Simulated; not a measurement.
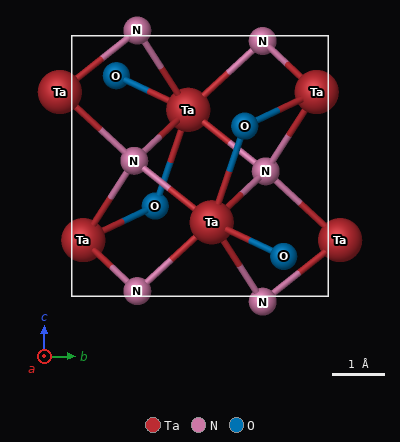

**Figure 1.** The starting structure (ball-and-stick view of the cell of the calculation, along the a axis). Near neighbours in the crystal (not all of them lie inside the picture): Ta has 4 N at 2.04 to 2.15 Å and 3 O at 2.00 to 2.15 Å; N has 4 Ta at 2.04 to 2.15 Å; O has 3 Ta at 2.00 to 2.15 Å.

Geometry relaxation, with input and output: TaNO (part 1 of 2)

System: TaNO (12 atoms in the cell).
Method: DFT, PBE, plane-wave PAW, default files, scalar-relativistic, frozen cores, no spin polarisation.

Its volume is 0.98 times that of the source entry. It belongs to a series of runs on one base structure; here: volume scaled by 0.98, ions relaxed.

What the program printed:
```
Warning: output.stress: scf.convergence.dr2_threshold = 1e-7 eV (the SCF's general default) is looser than the 1.2e-9 eV advised for a printed stress (1e-10 eV for each atom of the cell: 12). What an SCF threshold leaves in a stress goes as its square root, and in the free energy as the threshold itself, and one threshold admits the most on a small cell: of the crystals measured, under no hybrid functional and no lock of the moments, on runs that ended without the residual-converged pass, on stresses that held no estimate of that error, the worst erred by over 100 MPa in a component at 1e-7 eV an atom and by under 5 at 1e-10. Every solve of this run answers to scf.convergence.dr2_threshold, and the tensor of one is reported: a single SCF on the reported geometry and on this run's grids (its basis.xc_grid and basis.ecutrho_ratio typed), with scf.convergence.dr2_threshold at 1.2e-9 eV or tighter, prints it and tightens no other solve. Else set scf.convergence.dr2_threshold to 1.2e-9 eV or tighter. The threshold is an SCF's pass mark: one that does not reach it within its budget of iterations ends unconverged, or closes short of it on a stop that the run arms, and scf.convergence.dr2_threshold's page says what that costs each kind of run
Ta: output.efg is read without spin–orbit coupling, which moves field gradients at and beside such atoms by some per cent and up to a factor of two; PAW files take it under magnetization.noncollinear and magnetization.spin_orbit
Engine: dft, x86_64-unknown-linux-gnu
Pseudopotentials: kind: paw
Pseudopotential: Ta, paw, valence charge 13, recommended cutoff 420 eV (normal), Ta.paw
Pseudopotential: N, paw, valence charge 5, recommended cutoff 420 eV (normal), N.paw
Pseudopotential: O, paw, valence charge 6, recommended cutoff 420 eV (normal), O.paw
Functional definition: PBE
  parameter kappa = 0.804
  parameter beta = 0.06672455060314922
  exchange = pbe_x(kappa = kappa, mu = beta*pi^2/3)
  correlation = pbe_c(beta = beta)
Crystal: 12 atoms, lattice volume = 126.543 Å³
Basis set: ecut = 420 eV, 2475 PW (Γ), exchange–correlation on 72×72×72 points (8 copies of the dense FFT grid, shifted against one another)
Bands: 60, of which v1, the nominal top of the filled ones, is band 48 counted from 1 (47 counted from 0)
Symmetry: 4 space group operations
Space group: P21/c (ITA 14), of the structure as read, at distance tolerance 5.0e-5 Å
k-points: 80 of 216
Non-local potential: Ta, projectors of the file, l = 0: 3, l = 1: 2, l = 2: 2, l = 3: 1
Non-local potential: N, projectors of the file, l = 0: 2, l = 1: 2, l = 2: 1
Non-local potential: O, projectors of the file, l = 0: 2, l = 1: 2, l = 2: 1
PAW form: soft (Blöchl's): semilocal exchange-correlation on the pseudo side does not see the compensation charge
PAW one-centre angular grid: Ta, 590 points (default); XC on 64 Gauss nodes
PAW one-centre angular grid: N, 110 points (default); XC on 64 Gauss nodes
PAW one-centre angular grid: O, 110 points (default); XC on 64 Gauss nodes
Initial density: superposition of atomic densities (neutral atoms: chi_scale 0, normalization atom), corrected by the library's trained network
Initial wavefunctions: pseudopotential atomic-orbital guess
Functional: x = pbe(κ = 0.804, μ = 0.2195149727645171), c = pbe(β = 0.06672455060314922)
SCF iter   1: F=—  HF=-43547.710418 eV  |F-HF|=—  |Δ(HF+E_count)|=         —  Δρ=4.37e-3  dr2=7.28e-3  ethr=1.77e-3  ⟨swp⟩=6.5  Hψ=18320  notcnv=0  defer=53
preconditioner: auto → Resta (q_TF=auto, 2.606 Å⁻¹)  ε∞=6.9  [insulator: Δε(μ)=1.980 eV  Ē_g=10.831 eV  σ=0.020 eV  W_gap=1.00  n_scr=34 (ndim 8)  ℏωp=26.4 eV  f_vac=0.012  D(μ)=0.00/eV (n_scr^D=0)  ε∞_Penn≈6.9]
SCF iter   2: F=—  HF=-43547.716282 eV  |F-HF|=—  |Δ(HF+E_count)|=   5.86e-3  Δρ=2.39e-3  dr2=1.85e-3  ethr=7.58e-6  ⟨swp⟩=2.0  Hψ=9686  notcnv=0  defer=451
SCF iter   3: F=—  HF=-43547.719475 eV  |F-HF|=—  |Δ(HF+E_count)|=   3.19e-3  Δρ=9.79e-4  dr2=6.40e-4  ethr=1.93e-6  ⟨swp⟩=2.0  Hψ=7179  notcnv=0  defer=451
SCF iter   4: F=—  HF=-43547.719821 eV  |F-HF|=—  |Δ(HF+E_count)|=   3.46e-4  Δρ=1.45e-4  dr2=1.86e-5  ethr=6.66e-7  ⟨swp⟩=2.0  Hψ=6846  notcnv=0  defer=451
iter 5 did not close the SCF: its close was put off for the readings that it lacked (scf_convergence_deferred on its scf_iter line)
SCF iter   5: F=-43547.719833 eV  HF=-43547.719834 eV  |F-HF|=8.50e-7  |Δ(HF+E_count)|=   1.22e-5  Δρ=4.78e-5  dr2=2.39e-6  ethr=1.94e-8  ⟨swp⟩=2.0  Hψ=6909  notcnv=0  defer=451
SCF iter   6: F=-43547.719834 eV  HF=-43547.719834 eV  |F-HF|=1.58e-7  |Δ(HF+E_count)|=   3.89e-7  Δρ=1.70e-5  dr2=3.25e-7  ethr=2.49e-9  ⟨swp⟩=7.9  Hψ=33015  notcnv=0
SCF 1 converged in 6 iterations: F = -43547.719834 eV  dr2 = 3.25e-7
  greatest PAW one-centre occupation: 0.999 electrons in one spin orbital (limit 2), on the Ta atom at site 3 (counted from 0), in its partial waves of l = 0
relax step   1: F+E_penalty+E_count = -43547.71983386 eV  Δ(F+E_penalty+E_count) = +0.000e0 eV  max|allowed force component| = 1.293e-1 eV/Å  Δτ_max = 0.0000 Å  (6 SCF iters, dr2 threshold 1.00e-5 eV, accepted)
Initial density: handed on by an earlier stage of this run
Initial wavefunctions: those handed on with the density
iter 1 solved again at ethr=1.59e-6 eV; its pass at ethr=3.10e-3 eV (dr2=1.53e-3 eV) is discarded
SCF iter   1: F=—  HF=-43547.722738 eV  |F-HF|=—  |Δ(HF+E_count)|=         —  Δρ=1.39e-3  dr2=1.63e-3  ethr=1.59e-6  ⟨swp⟩=2.0  Hψ=14256  notcnv=0  defer=453
preconditioner: auto → Resta (q_TF=auto, 2.606 Å⁻¹)  ε∞=6.9  [insulator: Δε(μ)=1.959 eV  Ē_g=10.829 eV  σ=0.020 eV  W_gap=1.00  n_scr=34 (ndim 8)  ℏωp=26.4 eV  f_vac=0.011  D(μ)=0.00/eV (n_scr^D=0)  ε∞_Penn≈6.9]
SCF iter   2: F=—  HF=-43547.722403 eV  |F-HF|=—  |Δ(HF+E_count)|=   3.35e-4  Δρ=7.31e-4  dr2=4.91e-4  ethr=1.59e-6  ⟨swp⟩=2.3  Hψ=6820  notcnv=0  defer=453
SCF iter   3: F=—  HF=-43547.722422 eV  |F-HF|=—  |Δ(HF+E_count)|=   1.87e-5  Δρ=3.33e-4  dr2=1.16e-4  ethr=5.12e-7  ⟨swp⟩=2.0  Hψ=6524  notcnv=0  defer=453
SCF iter   4: F=—  HF=-43547.722398 eV  |F-HF|=—  |Δ(HF+E_count)|=   2.38e-5  Δρ=6.89e-5  dr2=3.96e-6  ethr=1.21e-7  ⟨swp⟩=2.0  Hψ=6894  notcnv=0  defer=453
SCF iter   5: F=-43547.722398 eV  HF=-43547.722399 eV  |F-HF|=6.54e-7  |Δ(HF+E_count)|=   8.02e-7  Δρ=2.72e-5  dr2=9.64e-7  ethr=1.09e-9  ⟨swp⟩=10.0  Hψ=35312  notcnv=0
SCF 2 converged in 5 iterations: F = -43547.722398 eV  dr2 = 9.64e-7
relax step   2: F+E_penalty+E_count = -43547.72239820 eV  Δ(F+E_penalty+E_count) = -2.564e-3 eV  max|allowed force component| = 6.917e-2 eV/Å  Δτ_max = 0.0104 Å  (5 SCF iters, dr2 threshold 1.04e-6 eV, accepted)
SCF iter   1: F=—  HF=-43547.724072 eV  |F-HF|=—  |Δ(HF+E_count)|=         —  Δρ=9.04e-4  dr2=7.55e-4  ethr=4.37e-6  ⟨swp⟩=2.0  Hψ=9211  notcnv=0  defer=453
preconditioner: auto → Resta (q_TF=auto, 2.606 Å⁻¹)  ε∞=6.9  [insulator: Δε(μ)=1.955 eV  Ē_g=10.828 eV  σ=0.020 eV  W_gap=1.00  n_scr=34 (ndim 8)  ℏωp=26.4 eV  f_vac=0.011  D(μ)=0.00/eV (n_scr^D=0)  ε∞_Penn≈6.9]
SCF iter   2: F=—  HF=-43547.723892 eV  |F-HF|=—  |Δ(HF+E_count)|=   1.80e-4  Δρ=4.84e-4  dr2=2.18e-4  ethr=7.86e-7  ⟨swp⟩=1.0  Hψ=5520  notcnv=0  defer=453
SCF iter   3: F=—  HF=-43547.723829 eV  |F-HF|=—  |Δ(HF+E_count)|=   6.26e-5  Δρ=1.06e-4  dr2=1.04e-5  ethr=2.27e-7  ⟨swp⟩=2.0  Hψ=6587  notcnv=0  defer=453
SCF iter   4: F=—  HF=-43547.723938 eV  |F-HF|=—  |Δ(HF+E_count)|=   1.08e-4  Δρ=4.05e-5  dr2=1.32e-6  ethr=1.09e-8  ⟨swp⟩=2.0  Hψ=6907  notcnv=0  defer=453
SCF iter   5: F=—  HF=-43547.723938 eV  |F-HF|=—  |Δ(HF+E_count)|=   8.28e-8  Δρ=1.16e-5  dr2=1.39e-7  ethr=1.37e-9  ⟨swp⟩=2.0  Hψ=6536  notcnv=0  defer=453
SCF iter   6: F=-43547.723938 eV  HF=-43547.723938 eV  |F-HF|=9.42e-9  |Δ(HF+E_count)|=   1.88e-8  Δρ=4.26e-6  dr2=2.48e-8  ethr=1.04e-10  ⟨swp⟩=8.5  Hψ=28988  notcnv=0
SCF 3 converged in 6 iterations: F = -43547.723938 eV  dr2 = 2.48e-8
relax step   3: F+E_penalty+E_count = -43547.72393786 eV  Δ(F+E_penalty+E_count) = -1.540e-3 eV  max|allowed force component| = 2.234e-2 eV/Å  Δτ_max = 0.0039 Å  (6 SCF iters, accepted)
SCF iter   1: F=—  HF=-43547.724231 eV  |F-HF|=—  |Δ(HF+E_count)|=         —  Δρ=4.80e-4  dr2=2.30e-4  ethr=3.81e-6  ⟨swp⟩=2.0  Hψ=8913  notcnv=0  defer=453
preconditioner: auto → Resta (q_TF=auto, 2.606 Å⁻¹)  ε∞=7.0  [insulator: Δε(μ)=1.951 eV  Ē_g=10.825 eV  σ=0.020 eV  W_gap=1.00  n_scr=34 (ndim 8)  ℏωp=26.4 eV  f_vac=0.011  D(μ)=0.00/eV (n_scr^D=0)  ε∞_Penn≈7.0]
SCF iter   2: F=—  HF=-43547.724183 eV  |F-HF|=—  |Δ(HF+E_count)|=   4.83e-5  Δρ=2.65e-4  dr2=7.25e-5  ethr=2.39e-7  ⟨swp⟩=1.0  Hψ=5520  notcnv=0  defer=453
SCF iter   3: F=—  HF=-43547.724257 eV  |F-HF|=—  |Δ(HF+E_count)|=   7.43e-5  Δρ=1.00e-4  dr2=1.03e-5  ethr=7.55e-8  ⟨swp⟩=2.0  Hψ=6587  notcnv=0  defer=453
SCF iter   4: F=—  HF=-43547.724255 eV  |F-HF|=—  |Δ(HF+E_count)|=   1.70e-6  Δρ=2.64e-5  dr2=4.87e-7  ethr=1.07e-8  ⟨swp⟩=2.0  Hψ=6907  notcnv=0  defer=453
SCF iter   5: F=-43547.724255 eV  HF=-43547.724255 eV  |F-HF|=2.55e-8  |Δ(HF+E_count)|=   1.49e-7  Δρ=7.23e-6  dr2=6.66e-8  ethr=1.04e-10  ⟨swp⟩=9.0  Hψ=31148  notcnv=0
SCF 4 converged in 5 iterations: F = -43547.724255 eV  dr2 = 6.66e-8
relax step   4: F+E_penalty+E_count = -43547.72425545 eV  Δ(F+E_penalty+E_count) = -3.176e-4 eV  max|allowed force component| = 1.303e-2 eV/Å  Δτ_max = 0.0033 Å  (5 SCF iters, accepted)
```

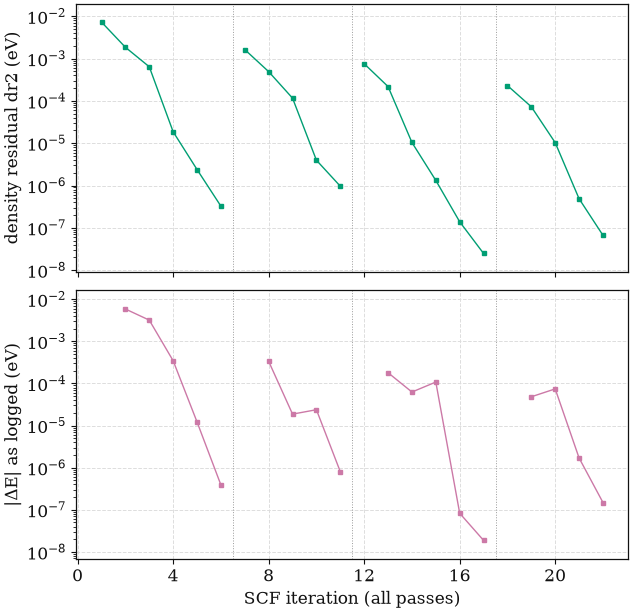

**Figure 2.** Convergence of the self-consistent field: density residual dr2 and size of the energy change against the SCF iteration. The dotted lines part the SCF passes of the relaxation: geometry steps, rejected trials and re-solves on a re-selected basis. The passes take 6, 5, 6 and 5 iterations.

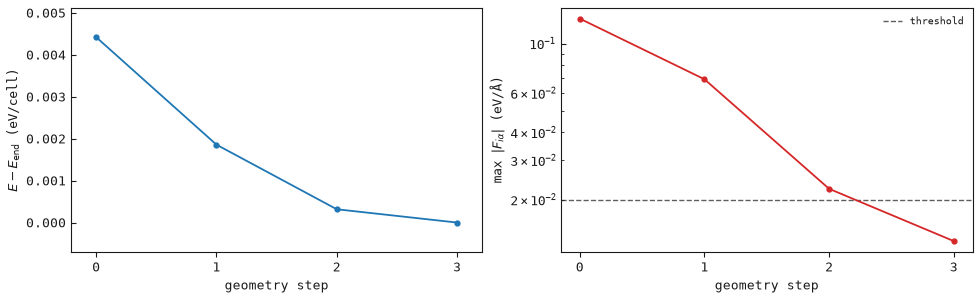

**Figure 3.** Progress of the relaxation, step by step (the first geometry is step 0 here and step 1 in the log). The energy falls by 4.4 meV per cell of the calculation in 3 geometry steps. Largest force component: 0.13 eV/Å at the start, 0.013 eV/Å at the end. The largest moves, 0.015 Å, are those of N5, N6, N7 and N8. By element the largest moves are N 0.015 Å, O 0.009 Å, Ta 0.003 Å. The cell doesn't change. Among the contacts that change: Ta1–N6 2.071 → 2.081 Å, Ta1–N8 2.151 → 2.141 Å. The space group stays P2_1/c (No. 14). (Atoms are counted from 1 in the order of the input.)

```
NSCF: frozen V_eff on 80 k-points
the band table was solved once a step of the walk had ended and its energy, with any forces and stress, was formed, with the checks that follow a solve (22832 applications of the Hamiltonian). They found nothing against the state; the energy, forces and stress were not computed again (output.eigenvalues in the input reference)
SCF converged after 5 iterations
Free energy (F): -43547.724255 eV
Harris-Foulkes:  -43547.724255 eV  (|F-HF|=2.55e-8)
Internal energy: -43547.724255 eV  (E = F + TS)
E sigma→0 (E₀):  -43547.724255 eV
Fermi energy:    14.705376 eV
--- Per-component energies (eV) ---
  E_band       = -458.292192
  E_kinetic    = 2693.672951
  E_local      = -4481.146324  (includes V_loc(G=0)·N_el)
  E_nonlocal   = 431.779243
  E_hartree    = 1536.376258
  E_xc         = -1412.372388
  E_vxc        = -1502.481899  (∫ρ·V_xc dr)
  E_paw        = -34729.210109  (= ΣΔE_a)
  E_vpaw       = -672.886450  (= ΣTr[D̂ρ^β])
  E_aug_tail   = 0.010990  (compensation charges beyond the density's cutoff)
  E_ewald      = -7586.834877
  E_smearing   = -0.000000  (= −TS)
  E_closure    = 0.000000  (closes the sum)
  Σ components = -43547.724255   (vs F -43547.724255, Δ=0.00e0)
--- Forces (eV/Å), atoms counted from 1 ---
  atom   1  Ta     0.00779881    -0.00229141    -0.00896828
  atom   2  Ta    -0.00779881    -0.00229141     0.00896828
  atom   3  Ta    -0.00779881     0.00229141     0.00896828
  atom   4  Ta     0.00779881     0.00229141    -0.00896828
  atom   5  N      0.00303760    -0.00903918     0.00194537
  atom   6  N     -0.00303760    -0.00903918    -0.00194537
  atom   7  N     -0.00303760     0.00903918    -0.00194537
  atom   8  N      0.00303760     0.00903918     0.00194537
  atom   9  O     -0.00265502     0.01302911    -0.00611167
  atom  10  O      0.00265502     0.01302911     0.00611167
  atom  11  O      0.00265502    -0.01302911     0.00611167
  atom  12  O     -0.00265502    -0.01302911    -0.00611167
  max |Σ_I F_I| component: 3.47e-18 eV/Å
--- Stress (GPa, compression-positive) ---
        8.091864       0.000000       0.199922
        0.000000       9.026993       0.000000
        0.199922       0.000000       8.923780
  P = ⅓ Tr σ = 8.6809 GPa (86.809 kbar)
--- PAW observables at the nuclei: V_zz in 10²¹ V/m², potentials from the cell's mean, atoms counted from 1 ---
  atom   1  Ta V_zz =   -12.720238   η = 0.6686   by run symmetry: allowed   C_q = -975.0095 MHz
            electrostatic potential = -14493.426410 V   contact ρ = none
  atom   2  Ta V_zz =   -12.720238   η = 0.6686   by run symmetry: allowed   C_q = -975.0095 MHz
            electrostatic potential = -14493.426410 V   contact ρ = none
  atom   3  Ta V_zz =   -12.720238   η = 0.6686   by run symmetry: allowed   C_q = -975.0095 MHz
            electrostatic potential = -14493.426410 V   contact ρ = none
  atom   4  Ta V_zz =   -12.720238   η = 0.6686   by run symmetry: allowed   C_q = -975.0095 MHz
            electrostatic potential = -14493.426410 V   contact ρ = none
  atom   5  N  V_zz =    +1.117742   η = 0.5892   by run symmetry: allowed   C_q = +0.5524 MHz
            electrostatic potential = -524.658898 V   contact ρ = none
  atom   6  N  V_zz =    +1.117742   η = 0.5892   by run symmetry: allowed   C_q = +0.5524 MHz
            electrostatic potential = -524.658898 V   contact ρ = none
  atom   7  N  V_zz =    +1.117742   η = 0.5892   by run symmetry: allowed   C_q = +0.5524 MHz
            electrostatic potential = -524.658898 V   contact ρ = none
  atom   8  N  V_zz =    +1.117742   η = 0.5892   by run symmetry: allowed   C_q = +0.5524 MHz
            electrostatic potential = -524.658898 V   contact ρ = none
  atom   9  O  V_zz =    -2.921573   η = 0.8489   by run symmetry: allowed   C_q = +1.8071 MHz
            electrostatic potential = -632.139744 V   contact ρ = none
  atom  10  O  V_zz =    -2.921573   η = 0.8489   by run symmetry: allowed   C_q = +1.8071 MHz
            electrostatic potential = -632.139744 V   contact ρ = none
  atom  11  O  V_zz =    -2.921573   η = 0.8489   by run symmetry: allowed   C_q = +1.8071 MHz
            electrostatic potential = -632.139744 V   contact ρ = none
  atom  12  O  V_zz =    -2.921573   η = 0.8489   by run symmetry: allowed   C_q = +1.8071 MHz
            electrostatic potential = -632.139744 V   contact ρ = none
--- Band table (eV; the first three rows and the last of 80) ---
  k-point 0: bands = ["-54.1185", "-54.0966", "-54.0954", "-54.0932", "-20.9180", "-20.8812", "-20.8723", "-20.7210", "-20.7165", "-20.6380", "-20.6173", "-20.5821", "-20.5701", "-20.5555", "-20.4809", "-20.4628", "-4.8686", "-3.7868", "-3.7437", "-3.7366", "-0.3278", "0.6985", "0.8001", "0.9130", "6.8557", "6.9515", "7.8326", "7.8570", "8.0402", "8.2107", "8.9486", "9.3000", "9.4929", "9.7792", "10.0883", "10.1326", "10.8749", "11.0915", "11.2368", "11.4793", "12.2218", "12.3116", "12.6718", "12.6734", "12.9156", "12.9986", "13.3945", "13.7055", "15.9008", "16.5830", "16.8317", "16.9803", "17.6479", "17.9652", "18.3914", "18.6031", "18.8086", "19.2869", "20.0325", "20.4185"]
  k-point 1: bands = ["-54.1171", "-54.0983", "-54.0950", "-54.0933", "-20.9044", "-20.8691", "-20.8601", "-20.7579", "-20.7015", "-20.6434", "-20.6139", "-20.5858", "-20.5729", "-20.5422", "-20.4840", "-20.4840", "-4.7882", "-3.8731", "-3.7720", "-3.6646", "-0.3081", "0.5535", "0.8037", "0.9077", "6.9602", "7.0965", "7.8942", "7.9508", "8.2089", "8.3592", "8.8948", "9.2439", "9.2578", "9.8654", "10.0970", "10.2231", "10.7462", "10.9580", "11.2606", "11.5963", "11.9414", "12.1234", "12.5110", "12.5858", "12.6000", "13.0579", "13.4533", "13.5853", "16.1270", "16.5725", "16.8002", "17.2721", "17.6363", "18.0679", "18.4651", "18.4925", "19.0597", "19.3011", "20.2830", "20.3504"]
```

Timing: the run behind this (12 atoms in its input) took 18 s of wall time on 4 threads of Intel Xeon 6975P-C (Granite Rapids), with a peak memory of 0.9 GiB. Launch command: `dft run input.yaml --threads 4 --pin off --max-ram 8192MiB --backend cpu --events-out ev --progress --plain --runs-dir out`. The host was shared, and the program was a development build.
